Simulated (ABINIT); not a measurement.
## Hubbard response calculation, with input and output: FeSi2 (part 1 of 3)

System: FeSi2 (P4/mmm, 3 atoms in the cell).
Method: Kohn-Sham DFT of a periodic cell, LDA-PZ, DFT+U, JTH PAW LDA v2.0, spin-polarised (ABINIT 10.8.3).

The structure derives from an entry of the Crystallography Open Database.

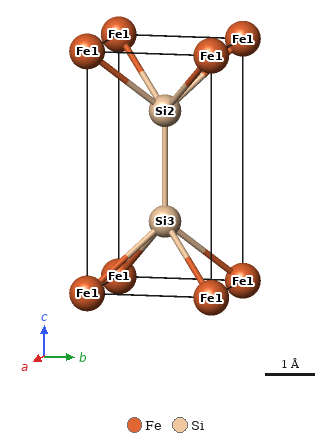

*The structure as given in the input (ball-and-stick view of the cell of the calculation, seen slightly off an axis; atoms are numbered from 1 in the order of the input). An atom can appear more than once, as a periodic image.*

Near neighbours in the periodic cell (some may lie outside the picture): Fe has 8 Si at 2.33 Å; Si has 4 Fe at 2.33 Å and 1 Si at 2.32 Å.

## Input file
```
ndtset 3

pp_dirpath "./"
pseudos "Fe.LDA_PW-JTH.xml, Si.LDA_PW-JTH.xml"

acell 3*1.0 Angstrom
rprim
     2.6582600700     0.0000000000     0.0000000000
     0.0000000000     2.6582600700     0.0000000000
     0.0000000000     0.0000000000     5.0691914400
ntypat 2
znucl 26 14
natom 3
typat 1 2 2
chkprim 0
chksymtnons 0
tolsym 1.0e-6
xred
            0.0            0.0            0.0
            1/2            1/2   0.7286664100
            1/2            1/2   0.2713335900

ecut 26.0
pawecutdg 48.0
ecutsm 0.5

kptopt 2
ngkpt 5 5 2
nshiftk 1
shiftk 0.0 0.0 0.0

ixc -1009

nband 17
occopt 3
tsmear 0.05 eV

nsppol 2
spinat
     0.0000000000     0.0000000000     3.0000000000
     0.0000000000     0.0000000000     0.0000000000
     0.0000000000     0.0000000000     0.0000000000
nsym 1

usepawu 1
lpawu 2 -1
upawu 2.0 0.0 eV
jpawu 0.0 0.0 eV
dmatpuopt 2

nstep 120
tolvrs 1.0e-9

prteig 0
prtebands 0
prtden 0
prtwf 0

irdwfk 1
macro_uj 1
pawujat 1
pawujv1 -0.1 eV
pawujv2 0.05 eV
pawujv3 0.1 eV
```

## File gs.abi
```
pp_dirpath "./"
pseudos "Fe.LDA_PW-JTH.xml, Si.LDA_PW-JTH.xml"

acell 3*1.0 Angstrom
rprim
     2.6582600700     0.0000000000     0.0000000000
     0.0000000000     2.6582600700     0.0000000000
     0.0000000000     0.0000000000     5.0691914400
ntypat 2
znucl 26 14
natom 3
typat 1 2 2
chkprim 0
chksymtnons 0
tolsym 1.0e-6
xred
            0.0            0.0            0.0
            1/2            1/2   0.7286664100
            1/2            1/2   0.2713335900

ecut 26.0
pawecutdg 48.0
ecutsm 0.5

kptopt 2
ngkpt 5 5 2
nshiftk 1
shiftk 0.0 0.0 0.0

ixc -1009

nband 17
occopt 3
tsmear 0.05 eV

nsppol 2
spinat
     0.0000000000     0.0000000000     3.0000000000
     0.0000000000     0.0000000000     0.0000000000
     0.0000000000     0.0000000000     0.0000000000
nsym 1

usepawu 1
lpawu 2 -1
upawu 2.0 0.0 eV
jpawu 0.0 0.0 eV
dmatpuopt 2

nstep 120
tolvrs 1.0e-9

prteig 0
prtebands 0
prtden 0
```

Machine: 1 thread of Intel Xeon @ 2.50GHz (Skylake/Cascade Lake), 128 GiB of memory available, shared host.

Command:
```bash
abinit gs.abi > log 2>&1
ln -s gso_WFK runi_DS1_WFK
ln -s gso_WFK runi_DS2_WFK
ln -s gso_WFK runi_DS3_WFK
abinit run.abi > log 2>&1
lruj runo_DS1_LRUJ.nc runo_DS2_LRUJ.nc runo_DS3_LRUJ.nc > lruj.log 2>&1
```

## What the program printed
```
.Version 10.8.3 of ABINIT
 DATASET    1 : space group P1 (#  1); Bravais aP (primitive triclinic)
================================================================================
 Values of the parameters that define the memory need for DATASET  1.
     intxc =       0    ionmov =       0      iscf =      17    lmnmax =      18
     lnmax =       6     mgfft =      45  mpssoang =       3    mqgrid =    3001
     natom =       3  nloc_mem =       2    nspden =       2   nspinor =       1
    nsppol =       2      nsym =       1    n1xccc =       1    ntypat =       2
    occopt =       3   xclevel =       1
       mpw =        1540          nfft =       25920          nkpt =          26
 PAW method is used; the additional fine FFT grid is defined by:
   mgfftf=        60    nfftf =     61440
================================================================================
================================================================================

 DATASET    2 : space group P1 (#  1); Bravais aP (primitive triclinic)
================================================================================
 Values of the parameters that define the memory need for DATASET  2.
     intxc =       0    ionmov =       0      iscf =      17    lmnmax =      18
     lnmax =       6     mgfft =      45  mpssoang =       3    mqgrid =    3001
     natom =       3  nloc_mem =       2    nspden =       2   nspinor =       1
    nsppol =       2      nsym =       1    n1xccc =       1    ntypat =       2
    occopt =       3   xclevel =       1
       mpw =        1540          nfft =       25920          nkpt =          26
 PAW method is used; the additional fine FFT grid is defined by:
   mgfftf=        60    nfftf =     61440
================================================================================
================================================================================

 DATASET    3 : space group P1 (#  1); Bravais aP (primitive triclinic)
================================================================================
 Values of the parameters that define the memory need for DATASET  3.
     intxc =       0    ionmov =       0      iscf =      17    lmnmax =      18
     lnmax =       6     mgfft =      45  mpssoang =       3    mqgrid =    3001
     natom =       3  nloc_mem =       2    nspden =       2   nspinor =       1
    nsppol =       2      nsym =       1    n1xccc =       1    ntypat =       2
    occopt =       3   xclevel =       1
       mpw =        1540          nfft =       25920          nkpt =          26
 PAW method is used; the additional fine FFT grid is defined by:
   mgfftf=        60    nfftf =     61440
================================================================================
================================================================================

--------------------------------------------------------------------------------
------------- Echo of variables that govern the present computation ------------
--------------------------------------------------------------------------------
 -outvars: echo values of preprocessed input variables --------
            acell      1.8897261259E+00  1.8897261259E+00  1.8897261259E+00 Bohr
              amu      5.58470000E+01  2.80855000E+01
         atvshift1      -0.00367   -0.00367   -0.00367   -0.00367   -0.00367
                        -0.00367   -0.00367   -0.00367   -0.00367   -0.00367
                         0.00000    0.00000    0.00000    0.00000    0.00000
                         0.00000    0.00000    0.00000    0.00000    0.00000
                         0.00000    0.00000    0.00000    0.00000    0.00000
                         0.00000    0.00000    0.00000    0.00000    0.00000
         atvshift2       0.00184    0.00184    0.00184    0.00184    0.00184
                         0.00184    0.00184    0.00184    0.00184    0.00184
                         0.00000    0.00000    0.00000    0.00000    0.00000
                         0.00000    0.00000    0.00000    0.00000    0.00000
                         0.00000    0.00000    0.00000    0.00000    0.00000
                         0.00000    0.00000    0.00000    0.00000    0.00000
         atvshift3       0.00367    0.00367    0.00367    0.00367    0.00367
                         0.00367    0.00367    0.00367    0.00367    0.00367
                         0.00000    0.00000    0.00000    0.00000    0.00000
                         0.00000    0.00000    0.00000    0.00000    0.00000
                         0.00000    0.00000    0.00000    0.00000    0.00000
                         0.00000    0.00000    0.00000    0.00000    0.00000
          chkprim           0
      chksymtnons           0
           diemix      4.50000000E-01
             ecut      2.60000000E+01 Hartree
           ecutsm      5.00000000E-01 Hartree
           irdwfk           1
              ixc       -1009
           jdtset        1    2    3
           kptopt           2
         kptrlatt        5    0    0      0    5    0      0    0    2
          kptrlen      1.91587670E+01
            lpawu           2      -1
         macro_uj        1
            natom           3
            nband          17
        natvshift        5
           ndtset           3
            ngfft          24      24      45
          ngfftdg          32      32      60
             nkpt          26
           nspden           2
           nsppol           2
            nstep         120
             nsym           1
           ntypat           2
           occopt           3
        pawecutdg      4.80000000E+01 Hartree
           pawujv1    -3.6749322176E-03 Hartree
           pawujv2     1.8374661088E-03 Hartree
           pawujv3     3.6749322176E-03 Hartree
           prtden           0
        prtebands           0
           prteig           0
            prtwf           0
            rprim      2.6582600700E+00  0.0000000000E+00  0.0000000000E+00
                       0.0000000000E+00  2.6582600700E+00  0.0000000000E+00
                       0.0000000000E+00  0.0000000000E+00  5.0691914400E+00
          spgroup           1
           spinat      0.0000000000E+00  0.0000000000E+00  3.0000000000E+00
                       0.0000000000E+00  0.0000000000E+00  0.0000000000E+00
                       0.0000000000E+00  0.0000000000E+00  0.0000000000E+00
           tolsym      1.00000000E-06
           tolvrs      1.00000000E-09
           tsmear      1.83746611E-03 Hartree
            typat      1  2  2
            upawu      7.34986444E-02  0.00000000E+00 Hartree
          usepawu           1
           useylm           1
           xangst      0.0000000000E+00  0.0000000000E+00  0.0000000000E+00
                       1.3291300350E+00  1.3291300350E+00  3.6937495282E+00
                       1.3291300350E+00  1.3291300350E+00  1.3754419118E+00
            xcart      0.0000000000E+00  0.0000000000E+00  0.0000000000E+00
                       2.5116917519E+00  2.5116917519E+00  6.9801749860E+00
                       2.5116917519E+00  2.5116917519E+00  2.5992085154E+00
             xred      0.0000000000E+00  0.0000000000E+00  0.0000000000E+00
                       5.0000000000E-01  5.0000000000E-01  7.2866641000E-01
                       5.0000000000E-01  5.0000000000E-01  2.7133359000E-01
            znucl       26.00000   14.00000

================================================================================

 chkinp: Checking input parameters for consistency, jdtset=   1.

 chkinp: Checking input parameters for consistency, jdtset=   2.

 chkinp: Checking input parameters for consistency, jdtset=   3.

================================================================================
== DATASET  1 ==================================================================

--- !DatasetInfo
iteration_state: {dtset: 1, }
dimensions: {natom: 3, nkpt: 26, mband: 17, nsppol: 2, nspinor: 1, nspden: 2, mpw: 1540, }
cutoff_energies: {ecut:  26.0, pawecutdg:  48.0, }
electrons: {nelect:   2.40000000E+01, charge:   0.00000000E+00, occopt:   3.00000000E+00, tsmear:   1.83746611E-03, }
meta: {optdriver: 0, ionmov: 0, optcell: 0, iscf: 17, paral_kgb: 0, }
...

 Real(R)+Recip(G) space primitive vectors, cartesian coordinates (Bohr,Bohr^-1):
 R(1)=  5.0233835  0.0000000  0.0000000  G(1)=  0.1990690  0.0000000  0.0000000
 R(2)=  0.0000000  5.0233835  0.0000000  G(2)=  0.0000000  0.1990690  0.0000000
 R(3)=  0.0000000  0.0000000  9.5793835  G(3)=  0.0000000  0.0000000  0.1043909
 Unit cell volume ucvol=  2.4172982E+02 bohr^3
 Angles (23,13,12)=  9.00000000E+01  9.00000000E+01  9.00000000E+01 degrees

 Coarse grid specifications (used for wave-functions):

 getcut: wavevector=  0.0000  0.0000  0.0000  ngfft=  24  24  45
         ecut(hartree)=     26.000   => boxcut(ratio)=   2.00107

 Fine grid specifications (used for densities):

 getcut: wavevector=  0.0000  0.0000  0.0000  ngfft=  32  32  60
         ecut(hartree)=     48.000   => boxcut(ratio)=   2.00830

--- Pseudopotential description ------------------------------------------------
- pspini: atom type   1  psp file is ./Fe.LDA_PW-JTH.xml
 Pseudopotential format is: paw10
 basis_size (lnmax)=  6 (lmn_size= 18), orbitals=   0   0   1   1   2   2
 Spheres core radius: rc_sph= 2.11531574
 Shapefunction is SIN type: shapef(r)=[sin(pi*r/rshp)/(pi*r/rshp)]**2
 Radius for shape functions =  1.80687083
 Compensation charge density is not taken into account in XC energy/potential

- pspini: atom type   2  psp file is ./Si.LDA_PW-JTH.xml
 Pseudopotential format is: paw10
 basis_size (lnmax)=  4 (lmn_size=  8), orbitals=   0   0   1   1
 Spheres core radius: rc_sph= 1.90944987
 Shapefunction is BESSEL type: shapef(r,l)=aa(1,l)*jl(q(1,l)*r)+aa(2,l)*jl(q(2,l)*r)
 Radius for shape functions =  1.60149249
 Compensation charge density is not taken into account in XC energy/potential

   9.18483174E+02                                ecore*ucvol(ha*bohr**3)
--------------------------------------------------------------------------------

-inwffil : will read wavefunctions from disk file runi_DS1_WFK

 ******************************************
 DFT+U Method used: FLL
 ******************************************

================================================================================

--- !BeginCycle
iteration_state: {dtset: 1, }
solver: {iscf: 17, nstep: 120, nline: 4, wfoptalg: 10, }
tolerances: {tolvrs: 1.00E-09, }
...

     iter   Etot(hartree)      deltaE(h)  residm     nres2   difmagsph maxmagsph
 ETOT  1  -132.59577069059    -1.326E+02 2.229E-05 5.622E-02 1.972E-01 1.972E-01
 ETOT  2  -132.59592521441    -1.545E-04 2.853E-05 1.702E-01 1.084E-02 1.864E-01
 ETOT  3  -132.59569710715     2.281E-04 6.081E-05 6.805E-05 5.144E-03 1.915E-01
 ETOT  4  -132.59570556975    -8.463E-06 1.650E-05 1.469E-04 2.604E-04 1.918E-01
 ETOT  5  -132.59570517784     3.919E-07 1.013E-05 2.958E-05 7.787E-05 1.917E-01
 ETOT  6  -132.59570512281     5.504E-08 1.171E-05 1.291E-05 1.735E-05 1.917E-01
 ETOT  7  -132.59570509656     2.625E-08 7.063E-06 1.422E-06 5.108E-05 1.917E-01
 ETOT  8  -132.59570509514     1.428E-09 9.126E-06 3.185E-07 1.400E-05 1.917E-01
 ETOT  9  -132.59570509512     1.765E-11 5.582E-06 2.572E-08 6.668E-06 1.917E-01
 ETOT 10  -132.59570509550    -3.811E-10 7.334E-06 1.763E-08 6.738E-06 1.917E-01
 ETOT 11  -132.59570509558    -8.257E-11 4.394E-06 7.271E-09 1.383E-06 1.917E-01
 ETOT 12  -132.59570509560    -2.069E-11 5.880E-06 3.055E-10 3.162E-06 1.917E-01

 At SCF step   12       nres2   =  3.05E-10 < tolvrs=  1.00E-09 =>converged.

 Cartesian components of stress tensor (hartree/bohr^3)
  sigma(1 1)=  6.31859562E-05  sigma(3 2)=  6.37083849E-11
  sigma(2 2)=  6.31876934E-05  sigma(3 1)= -6.62612956E-11
  sigma(3 3)= -3.51580016E-05  sigma(2 1)=  1.64802206E-10

--- !ResultsGS
iteration_state: {dtset: 1, }
comment   : Summary of ground state results
lattice_vectors:
- [  5.0233835,   0.0000000,   0.0000000, ]
- [  0.0000000,   5.0233835,   0.0000000, ]
- [  0.0000000,   0.0000000,   9.5793835, ]
lattice_lengths: [   5.02338,    5.02338,    9.57938, ]
lattice_angles: [ 90.000,  90.000,  90.000, ] # degrees, (23, 13, 12)
lattice_volume:   2.4172982E+02
convergence: {deltae: -2.069E-11, res2:  3.055E-10, residm:  5.880E-06, diffor: null, }
etotal    :  -1.32595705E+02
entropy   :   0.00000000E+00
fermie    :   3.94567087E-01
cartesian_stress_tensor: # hartree/bohr^3
- [  6.31859562E-05,   1.64802206E-10,  -6.62612956E-11, ]
- [  1.64802206E-10,   6.31876934E-05,   6.37083849E-11, ]
- [ -6.62612956E-11,   6.37083849E-11,  -3.51580016E-05, ]
pressure_GPa:  -8.9455E-01
xred      :
- [  0.0000E+00,   0.0000E+00,   0.0000E+00, Fe]
- [  5.0000E-01,   5.0000E-01,   7.2867E-01, Si]
- [  5.0000E-01,   5.0000E-01,   2.7133E-01, Si]
cartesian_forces: # hartree/bohr
- [ -1.52438718E-08,   3.70391131E-09,   1.17465087E-08, ]
- [  8.24742479E-09,  -2.88264369E-09,   2.43530562E-03, ]
- [  6.99644700E-09,  -8.21267619E-10,  -2.43531737E-03, ]
force_length_stats: {min:   1.95978328E-08, max:   2.43531737E-03, mean:   1.62354753E-03, }
...

 Integrated electronic and magnetization densities in atomic spheres:
 ------------------------------------------------------------------------------------------------------------
 Radius=ratsph(iatom), smearing ratsm=  0.0000. Diff(up-dn)=approximate z local magnetic moment.
    Atom    Radius    up_density   dn_density  Total(up+dn)  Diff(up-dn)
    1 Fe   2.11532     7.521441     7.329740     14.851181     0.191701
    2 Si   1.90945     0.795989     0.801914      1.597902    -0.005925
    3 Si   1.90945     0.795989     0.801914      1.597902    -0.005925
 ------------------------------------------------------------------------------------------------------------
  Sum:                 9.113419     8.933567     18.046986     0.179851
 Total magnetization (from the atomic spheres):                0.179851
 Total magnetization (exact up - dn):                          0.168519
```
